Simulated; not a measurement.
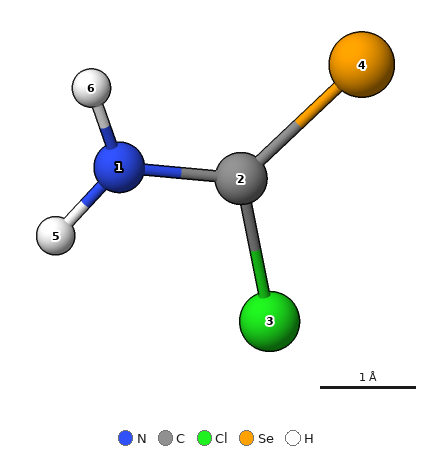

Figure 1. The starting structure (ball-and-stick view, seen at a tilt; atoms are numbered from 1 in the order of the input). Bond lengths as drawn: C–Cl 1.74 Å, C–N 1.33 Å, C–Se 1.78 Å and H–N 1.01 Å.

Molecular dynamics, with input and output: CH2ClNSe

System: CH2ClNSe, SMILES NC(Cl)=[Se].
Method: RKS PBE-d4/def2-SVP.

The geometry comes from this level: PBE0-D4/def2-TZVP. Figures and captions count atoms from 1; the log counts them from 0 in places.

## Input file
```yaml
crystal:
  periodic: [false, false, false]
  atoms:
    - {symbol: N, position_ang: [-0.535977, 0.516841, 0.164156]}
    - {symbol: C, position_ang: [0.388859, -0.379527, -0.171446]}
    - {symbol: Cl, position_ang: [1.079339, -1.129194, 1.235920]}
    - {symbol: Se, position_ang: [0.883729, -0.787439, -1.828741]}
    - {symbol: H, position_ang: [-0.767976, 0.699135, 1.126022]}
    - {symbol: H, position_ang: [-1.005773, 1.016183, -0.572210]}
basis:
  gaussian: {orbitals: def2-SVP}
hamiltonian: {xc: {name: PBE}, dispersion: d4}
md: {timestep: 1 fs, n_steps: 20, ensemble: nvt_langevin, temperature: 700, initial_velocities: maxwell_boltzmann, friction: 0.01, seed: 785}
```

Launch command:
```bash
dft run in.yaml --threads 2 --pin off --events-out ev --progress --plain --max-ram 4352MiB
```

## What the program printed
```
Functional definition: PBE
  name "PBE"
  cite "Perdew, Burke & Ernzerhof, Phys. Rev. Lett. 77, 3865 (1996) doi:10.1103/PhysRevLett.77.3865"
  parent pbe
  parameter kappa = 0.804
  parameter beta = 0.06672455060314922
  exchange = pbe_x(kappa = kappa, mu = beta*pi^2/3)
  correlation = pbe_c(beta = beta)
987 factors; their error is unknown
mean field evaluation 1: about -80394.0348 eV, gradient 5.4e1 eV
mean field evaluation 2: about -80369.6822 eV, gradient 1.1e2 eV
mean field evaluation 4: about -80399.5446 eV, gradient 1.4e1 eV
mean field evaluation 8: about -80400.1576 eV, gradient 1.4e-1 eV
mean field evaluation 16: about -80400.0272 eV, gradient 1.6e-3 eV
mean field -80400.02719319 eV, -2954.6465022538 hartree, gradient 2.0e-5 eV, S^2 0.000000; 0 other end points of the search recorded, 0 dependent functions left out
the calculation of the forces begins
reference -80400.02721928 eV, -2954.6465032126 hartree; 33, 33 occupied and 55, 55 virtual orbitals, 987 factors
md step     0: t =     0.00 fs  T =   583.3 K  F+E_penalty+E_count = -80400.18509459 eV  E_kin = 0.452410 eV  (29 SCF iters)
these checks for a lower state are left out or cut short: starts, cluster_reference, orbital_swaps, neighbouring_geometries, increment
987 factors; their error is unknown
mean field -80400.02888886 eV, -2954.6465645686 hartree, gradient 1.8e-5 eV, S^2 0.000000; 0 other end points of the search recorded, 0 dependent functions left out
[... from here on the field's lines of each further geometry are left out, up to the last ...]
md step     1: t =     1.00 fs  T =   554.1 K  F+E_penalty+E_count = -80400.18658125 eV  E_kin = 0.429727 eV  (32 SCF iters, 3 dispersion substeps)
md step     2: t =     2.00 fs  T =   584.0 K  F+E_penalty+E_count = -80400.19689805 eV  E_kin = 0.452938 eV  (32 SCF iters, 3 dispersion substeps)
md step     3: t =     3.00 fs  T =   593.8 K  F+E_penalty+E_count = -80400.20298917 eV  E_kin = 0.460550 eV  (32 SCF iters, 3 dispersion substeps)
md step     4: t =     4.00 fs  T =   591.8 K  F+E_penalty+E_count = -80400.19518864 eV  E_kin = 0.458957 eV  (32 SCF iters, 3 dispersion substeps)
md step     5: t =     5.00 fs  T =   456.7 K  F+E_penalty+E_count = -80400.17204820 eV  E_kin = 0.354227 eV  (32 SCF iters, 3 dispersion substeps)
md step     6: t =     6.00 fs  T =   446.0 K  F+E_penalty+E_count = -80400.14747311 eV  E_kin = 0.345893 eV  (32 SCF iters, 3 dispersion substeps)
md step     7: t =     7.00 fs  T =   390.6 K  F+E_penalty+E_count = -80400.13056295 eV  E_kin = 0.302926 eV  (32 SCF iters, 3 dispersion substeps)
md step     8: t =     8.00 fs  T =   345.6 K  F+E_penalty+E_count = -80400.12529412 eV  E_kin = 0.267998 eV  (33 SCF iters, 3 dispersion substeps)
md step     9: t =     9.00 fs  T =   343.4 K  F+E_penalty+E_count = -80400.12253338 eV  E_kin = 0.266365 eV  (33 SCF iters, 3 dispersion substeps)
md step    10: t =    10.00 fs  T =   299.0 K  F+E_penalty+E_count = -80400.10833673 eV  E_kin = 0.231910 eV  (33 SCF iters, 3 dispersion substeps)
md step    11: t =    11.00 fs  T =   317.6 K  F+E_penalty+E_count = -80400.08122352 eV  E_kin = 0.246331 eV  (32 SCF iters, 3 dispersion substeps)
md step    12: t =    12.00 fs  T =   294.4 K  F+E_penalty+E_count = -80400.05777055 eV  E_kin = 0.228333 eV  (33 SCF iters, 3 dispersion substeps)
md step    13: t =    13.00 fs  T =   298.2 K  F+E_penalty+E_count = -80400.05001006 eV  E_kin = 0.231295 eV  (33 SCF iters, 3 dispersion substeps)
md step    14: t =    14.00 fs  T =   290.1 K  F+E_penalty+E_count = -80400.04334284 eV  E_kin = 0.225009 eV  (33 SCF iters, 3 dispersion substeps)
md step    15: t =    15.00 fs  T =   326.8 K  F+E_penalty+E_count = -80400.02703971 eV  E_kin = 0.253480 eV  (33 SCF iters, 3 dispersion substeps)
md step    16: t =    16.00 fs  T =   361.6 K  F+E_penalty+E_count = -80400.00891800 eV  E_kin = 0.280420 eV  (33 SCF iters, 3 dispersion substeps)
md step    17: t =    17.00 fs  T =   375.7 K  F+E_penalty+E_count = -80400.00297107 eV  E_kin = 0.291357 eV  (31 SCF iters, 3 dispersion substeps)
md step    18: t =    18.00 fs  T =   341.0 K  F+E_penalty+E_count = -80400.00578042 eV  E_kin = 0.264501 eV  (33 SCF iters, 3 dispersion substeps)
md step    19: t =    19.00 fs  T =   378.5 K  F+E_penalty+E_count = -80400.00305227 eV  E_kin = 0.293565 eV  (33 SCF iters, 3 dispersion substeps)
the calculation of the forces begins
reference -80399.83775646 eV, -2954.6395405825 hartree; 33, 33 occupied and 55, 55 virtual orbitals, 987 factors
987 factors; their error is unknown
mean field evaluation 192: about -80399.9708 eV, gradient 1.9e-1 eV
mean field -80399.83772981 eV, -2954.6395396031 hartree, gradient 2.3e-5 eV, S^2 0.000000; 1 other end points of the search recorded, 0 dependent functions left out
the calculation of the forces begins
reference -80399.83775646 eV, -2954.6395405825 hartree; 33, 33 occupied and 55, 55 virtual orbitals, 987 factors
md step    20: t =    20.00 fs  T =   397.6 K  F+E_penalty+E_count = -80399.99223111 eV  E_kin = 0.308385 eV  (30 SCF iters, 3 dispersion substeps)
```

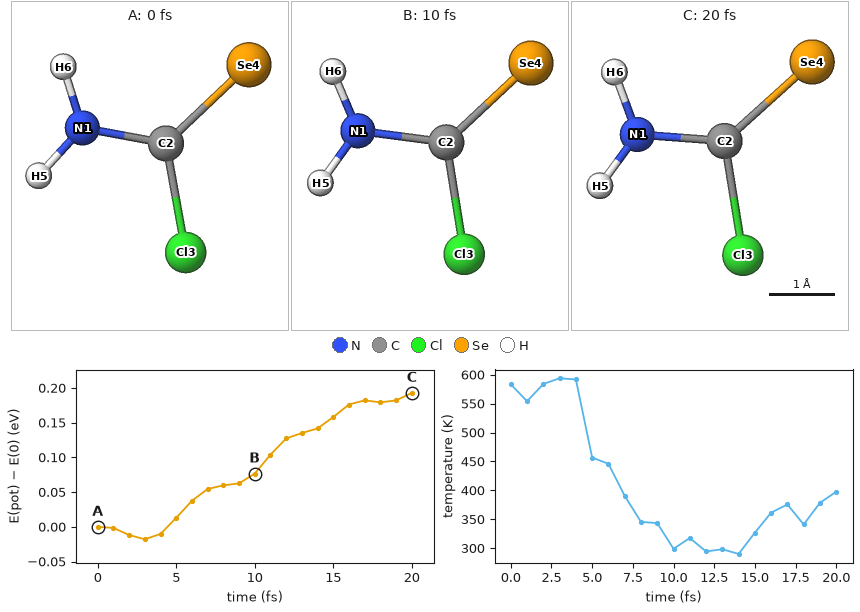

Figure 2. Frames of the molecular dynamics (ball-and-stick, seen on its broad side) above the curves, on which the letters mark them. The trajectory kept here has 21 frames over 20 fs. The temperature starts at 583 K, ranges from 290 to 594 K and averages 335 K over the second half. The potential energy ends 0.193 eV above its first value. After an unweighted best fit of the last frame on the first, the root-mean-square displacement is 0.12 Å.

```
Total energy: -80399.99225777 eV, -2954.6452184008 hartree
Atom 0 at    -0.653307     0.401911     0.302248 Å, force    -0.211259     0.706503    -2.036845 eV/Å
Atom 1 at     0.391896    -0.320426    -0.183755 Å, force     0.064217    -1.116022     0.493247 eV/Å
Atom 2 at     1.141076    -1.040924     1.317574 Å, force     0.399791     0.074456    -0.478448 eV/Å
Atom 3 at     0.893101    -0.846983    -1.869569 Å, force    -0.610614     0.787574     1.408907 eV/Å
Atom 4 at    -0.623446     0.796879     1.249319 Å, force    -0.011030    -0.211253    -0.117361 eV/Å
Atom 5 at    -1.218019     0.889741    -0.431457 Å, force     0.368896    -0.241258     0.730500 eV/Å
Dipole moment:    -0.487044     0.520970     0.334372 e Å
```

## Trajectory as extended XYZ (Å, eV, eV/Å), 21 frames, from step=0 to step=20
```
6
Properties=species:S:1:pos:R:3:forces:R:3 step=0 time_fs=0.0 energy=-80400.18509 temperature=583.3
N    -0.5360    0.5168    0.1642   -0.2344   0.2295   0.0371
C     0.3889   -0.3795   -0.1714    0.2993  -0.2803  -0.3090
Cl    1.0793   -1.1292    1.2359    0.3023  -0.3282   0.6151
Se    0.8837   -0.7874   -1.8287    0.1377  -0.1102  -0.5316
H    -0.7680    0.6991    1.1260   -0.1732   0.1379   0.6808
H    -1.0058    1.0162   -0.5722   -0.3317   0.3512  -0.4925
6
Properties=species:S:1:pos:R:3:forces:R:3 step=1 time_fs=1.0 energy=-80400.18658 temperature=554.1
N    -0.5469    0.5121    0.1731   -0.0063   0.0571  -0.6098
C     0.3936   -0.3731   -0.1740    0.0576  -0.1780  -0.1644
Cl    1.0814   -1.1229    1.2404    0.3160  -0.2935   0.5339
Se    0.8841   -0.7906   -1.8319    0.1074  -0.0461  -0.4247
H    -0.7587    0.7082    1.1278   -0.2189   0.1877   1.0971
H    -1.0218    1.0214   -0.5566   -0.2557   0.2728  -0.4321
6
Properties=species:S:1:pos:R:3:forces:R:3 step=2 time_fs=2.0 energy=-80400.19690 temperature=584.0
N    -0.5573    0.5068    0.1814   -0.0811   0.1793  -0.8212
C     0.3982   -0.3667   -0.1760   -0.1522  -0.1089  -0.0402
Cl    1.0836   -1.1169    1.2457    0.3268  -0.2552   0.4496
Se    0.8841   -0.7935   -1.8349    0.0770   0.0152  -0.3147
H    -0.7500    0.7210    1.1411   -0.1285   0.1219   0.8926
H    -1.0413    1.0286   -0.5459   -0.0420   0.0477  -0.1661
6
Properties=species:S:1:pos:R:3:forces:R:3 step=3 time_fs=3.0 energy=-80400.20299 temperature=593.8
N    -0.5679    0.5020    0.1894   -0.1511   0.3341  -0.5502
C     0.4027   -0.3598   -0.1774   -0.3599  -0.0501   0.0671
Cl    1.0859   -1.1112    1.2515    0.3312  -0.2092   0.3597
Se    0.8837   -0.7965   -1.8377    0.0468   0.0772  -0.1999
H    -0.7402    0.7348    1.1625    0.0091  -0.0278   0.3049
H    -1.0613    1.0355   -0.5331    0.1240  -0.1241   0.0184
6
Properties=species:S:1:pos:R:3:forces:R:3 step=4 time_fs=4.0 energy=-80400.19519 temperature=591.8
N    -0.5792    0.4977    0.1969   -0.0321   0.3508   0.1226
C     0.4065   -0.3532   -0.1789   -0.5633   0.0085   0.1820
Cl    1.0885   -1.1060    1.2574    0.3267  -0.1587   0.2627
Se    0.8832   -0.7996   -1.8403    0.0140   0.1383  -0.0863
H    -0.7292    0.7497    1.1882    0.1355  -0.2269  -0.4365
H    -1.0770    1.0397   -0.5147    0.1192  -0.1121  -0.0446
6
Properties=species:S:1:pos:R:3:forces:R:3 step=5 time_fs=5.0 energy=-80400.17205 temperature=456.7
N    -0.5898    0.4933    0.2036    0.1251   0.3598   0.7065
C     0.4091   -0.3479   -0.1803   -0.7317   0.0545   0.2672
Cl    1.0909   -1.1012    1.2632    0.3182  -0.1119   0.1696
Se    0.8832   -0.8026   -1.8429   -0.0207   0.1937   0.0286
H    -0.7167    0.7632    1.2113    0.2017  -0.4065  -1.0502
H    -1.0922    1.0435   -0.4964    0.1072  -0.0896  -0.1217
6
Properties=species:S:1:pos:R:3:forces:R:3 step=6 time_fs=6.0 energy=-80400.14747 temperature=446.0
N    -0.6004    0.4894    0.2100    0.3681   0.2724   0.9577
C     0.4119   -0.3436   -0.1819   -0.9296   0.1269   0.3522
Cl    1.0929   -1.0966    1.2685    0.3118  -0.0704   0.0857
Se    0.8837   -0.8055   -1.8454   -0.0496   0.2420   0.1315
H    -0.7039    0.7716    1.2265    0.1968  -0.4986  -1.3522
H    -1.1075    1.0456   -0.4805    0.1026  -0.0724  -0.1750
6
Properties=species:S:1:pos:R:3:forces:R:3 step=7 time_fs=7.0 energy=-80400.13056 temperature=390.6
N    -0.6110    0.4858    0.2165    0.7115   0.0431   0.9616
C     0.4153   -0.3387   -0.1836   -1.1356   0.1850   0.4391
Cl    1.0949   -1.0923    1.2734    0.3071  -0.0276   0.0059
Se    0.8844   -0.8084   -1.8479   -0.0757   0.2922   0.2322
H    -0.6930    0.7758    1.2325    0.1568  -0.5044  -1.3409
H    -1.1214    1.0439   -0.4648    0.0359   0.0117  -0.2978
6
Properties=species:S:1:pos:R:3:forces:R:3 step=8 time_fs=8.0 energy=-80400.12529 temperature=345.6
N    -0.6204    0.4819    0.2230    0.9759  -0.1730   0.6353
C     0.4179   -0.3329   -0.1843   -1.2576   0.1599   0.4528
Cl    1.0971   -1.0886    1.2776    0.3009   0.0162  -0.0638
Se    0.8851   -0.8114   -1.8503   -0.1076   0.3509   0.3555
H    -0.6816    0.7763    1.2290    0.0910  -0.4138  -1.0129
H    -1.1331    1.0417   -0.4522   -0.0026   0.0599  -0.3670
6
Properties=species:S:1:pos:R:3:forces:R:3 step=9 time_fs=9.0 energy=-80400.12253 temperature=343.4
N    -0.6283    0.4773    0.2300    1.1155  -0.3341  -0.0458
C     0.4194   -0.3274   -0.1843   -1.3020   0.0739   0.4172
Cl    1.0992   -1.0853    1.2815    0.2969   0.0539  -0.1235
Se    0.8858   -0.8147   -1.8527   -0.1464   0.4130   0.4924
H    -0.6647    0.7749    1.2198    0.0032  -0.2302  -0.4434
H    -1.1410    1.0405   -0.4453    0.0327   0.0235  -0.2968
6
Properties=species:S:1:pos:R:3:forces:R:3 step=10 time_fs=10.0 energy=-80400.10834 temperature=299.0
N    -0.6352    0.4722    0.2372    1.1717  -0.4880  -0.9119
C     0.4203   -0.3228   -0.1843   -1.3221  -0.0210   0.3709
Cl    1.1013   -1.0825    1.2848    0.2968   0.0859  -0.1758
Se    0.8866   -0.8178   -1.8553   -0.1877   0.4719   0.6279
H    -0.6468    0.7745    1.2080   -0.0634   0.0031   0.2636
H    -1.1498    1.0375   -0.4405    0.1047  -0.0519  -0.1746
6
Properties=species:S:1:pos:R:3:forces:R:3 step=11 time_fs=11.0 energy=-80400.08122 temperature=317.6
N    -0.6413    0.4664    0.2443    1.1395  -0.6057  -1.8087
C     0.4211   -0.3186   -0.1839   -1.3185  -0.1316   0.3074
Cl    1.1036   -1.0794    1.2876    0.3051   0.1099  -0.2156
Se    0.8876   -0.8208   -1.8581   -0.2301   0.5296   0.7635
H    -0.6295    0.7751    1.1969   -0.1009   0.2518   0.9565
H    -1.1593    1.0316   -0.4388    0.2049  -0.1540  -0.0031
6
Properties=species:S:1:pos:R:3:forces:R:3 step=12 time_fs=12.0 energy=-80400.05777 temperature=294.4
N    -0.6464    0.4608    0.2511    1.1536  -0.6716  -2.1759
C     0.4219   -0.3142   -0.1839   -1.2958  -0.2540   0.2799
Cl    1.1054   -1.0758    1.2905    0.3231   0.1257  -0.2523
Se    0.8888   -0.8238   -1.8609   -0.2723   0.5852   0.8865
H    -0.6126    0.7796    1.1951   -0.1247   0.3671   1.1662
H    -1.1653    1.0193   -0.4395    0.2161  -0.1524   0.0956
6
Properties=species:S:1:pos:R:3:forces:R:3 step=13 time_fs=13.0 energy=-80400.05001 temperature=298.2
N    -0.6509    0.4555    0.2571    1.2582  -0.6283  -1.8026
C     0.4214   -0.3102   -0.1852   -1.2517  -0.3662   0.3201
Cl    1.1071   -1.0715    1.2935    0.3418   0.1369  -0.2928
Se    0.8897   -0.8269   -1.8632   -0.3124   0.6319   0.9759
H    -0.6005    0.7888    1.2046   -0.1524   0.2558   0.7513
H    -1.1704    1.0021   -0.4379    0.1165  -0.0301   0.0482
6
Properties=species:S:1:pos:R:3:forces:R:3 step=14 time_fs=14.0 energy=-80400.04334 temperature=290.1
N    -0.6541    0.4498    0.2632    1.4133  -0.5700  -1.1135
C     0.4187   -0.3070   -0.1870   -1.1387  -0.4917   0.4060
Cl    1.1097   -1.0670    1.2963    0.3559   0.1441  -0.3351
Se    0.8905   -0.8298   -1.8648   -0.3558   0.6722   1.0408
H    -0.5963    0.7997    1.2185   -0.1695   0.0427   0.1686
H    -1.1733    0.9810   -0.4319   -0.1052   0.2028  -0.1669
6
Properties=species:S:1:pos:R:3:forces:R:3 step=15 time_fs=15.0 energy=-80400.02704 temperature=326.8
N    -0.6565    0.4431    0.2696    1.5773  -0.5407  -0.4006
C     0.4150   -0.3053   -0.1877   -0.9731  -0.6248   0.4897
Cl    1.1137   -1.0627    1.2995    0.3651   0.1484  -0.3742
Se    0.8913   -0.8322   -1.8657   -0.4027   0.7076   1.1044
H    -0.5980    0.8119    1.2315   -0.1651  -0.1788  -0.3385
H    -1.1739    0.9568   -0.4247   -0.4013   0.4884  -0.4808
6
Properties=species:S:1:pos:R:3:forces:R:3 step=16 time_fs=16.0 energy=-80400.00892 temperature=361.6
N    -0.6583    0.4350    0.2762    1.5910  -0.4583  -0.0432
C     0.4108   -0.3053   -0.1882   -0.7912  -0.7450   0.5648
Cl    1.1187   -1.0581    1.3027    0.3739   0.1452  -0.4076
Se    0.8919   -0.8351   -1.8663   -0.4470   0.7357   1.1597
H    -0.6034    0.8195    1.2402   -0.1356  -0.3283  -0.6073
H    -1.1760    0.9360   -0.4187   -0.5911   0.6508  -0.6665
6
Properties=species:S:1:pos:R:3:forces:R:3 step=17 time_fs=17.0 energy=-80400.00297 temperature=375.7
N    -0.6585    0.4266    0.2834    1.3775  -0.2983  -0.2234
C     0.4064   -0.3074   -0.1883   -0.5961  -0.8516   0.6093
Cl    1.1240   -1.0539    1.3063    0.3838   0.1340  -0.4344
Se    0.8925   -0.8384   -1.8670   -0.4898   0.7563   1.2137
H    -0.6076    0.8186    1.2442   -0.1040  -0.3516  -0.5918
H    -1.1822    0.9183   -0.4168   -0.5714   0.6112  -0.5734
6
Properties=species:S:1:pos:R:3:forces:R:3 step=18 time_fs=18.0 energy=-80400.00578 temperature=341.0
N    -0.6572    0.4185    0.2906    0.9208   0.0014  -0.8127
C     0.4018   -0.3109   -0.1875   -0.3939  -0.9420   0.6216
Cl    1.1294   -1.0501    1.3102    0.3918   0.1182  -0.4553
Se    0.8926   -0.8416   -1.8675   -0.5298   0.7696   1.2698
H    -0.6114    0.8138    1.2463   -0.0766  -0.3109  -0.4571
H    -1.1920    0.9045   -0.4222   -0.3123   0.3637  -0.1663
6
Properties=species:S:1:pos:R:3:forces:R:3 step=19 time_fs=19.0 energy=-80400.00305 temperature=378.5
N    -0.6555    0.4105    0.2970    0.3427   0.3710  -1.5113
C     0.3971   -0.3152   -0.1859   -0.1854  -1.0219   0.5891
Cl    1.1352   -1.0460    1.3140    0.3953   0.0998  -0.4708
Se    0.8927   -0.8444   -1.8684   -0.5693   0.7802   1.3343
H    -0.6178    0.8056    1.2485   -0.0442  -0.2583  -0.2940
H    -1.2050    0.8959   -0.4291    0.0608   0.0291   0.3527
6
Properties=species:S:1:pos:R:3:forces:R:3 step=20 time_fs=20.0 energy=-80399.99223 temperature=397.6
N    -0.6533    0.4019    0.3022   -0.2113   0.7065  -2.0368
C     0.3919   -0.3204   -0.1838    0.0642  -1.1160   0.4932
Cl    1.1411   -1.0409    1.3176    0.3998   0.0745  -0.4784
Se    0.8931   -0.8470   -1.8696   -0.6106   0.7876   1.4089
H    -0.6234    0.7969    1.2493   -0.0110  -0.2113  -0.1174
H    -1.2180    0.8897   -0.4315    0.3689  -0.2413   0.7305
```

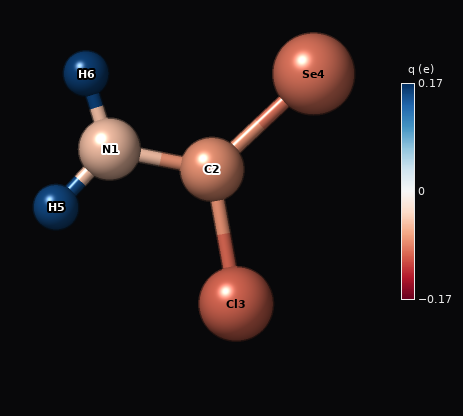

Figure 3. Mulliken charges, as the colour of each atom (ball-and-stick view, seen on its broad side; atoms are numbered from 1 in the order of the input). By element: N −0.05, C −0.08, Cl −0.10, Se −0.09 and H +0.15 to +0.16 e.

## Summary

```json
{"quantity": "outcome", "value": "finished"}
{"quantity": "mean temperature over the second half", "value": "335 K"}
{"quantity": "trajectory", "value": "20 steps, 20 fs"}
{"quantity": "ensemble", "value": "nvt_langevin"}
{"quantity": "temperature in the input", "value": "700 K"}
{"quantity": "time step", "value": "1 fs"}
{"quantity": "potential energy (last step)", "value": "−80399.9923 eV"}
{"quantity": "mean-field energy (last step)", "value": "−80399.8378 eV"}
{"quantity": "dispersion energy (last step)", "value": "−0.1545 eV"}
{"quantity": "SCF solution under orbital rotations (last step)", "value": "stable"}
{"quantity": "largest force (length of the vector) (last step)", "value": "2.166 eV/Å"}
{"quantity": "dipole moment (last step)", "value": "3.78 D"}
{"quantity": "hardware", "value": "2 threads of AMD EPYC, 23 GiB of memory available, shared host"}
{"quantity": "wall time", "value": "23 s (CPU time 43 s)"}
{"quantity": "peak memory", "value": "0.14 GiB"}
```

So short a trajectory is not equilibrated. The logged temperature at the start can lie below the typed one, since it is counted over all degrees of freedom. The temperature stays far from the 700 K of the thermostat over the second half: the run isn't equilibrated.
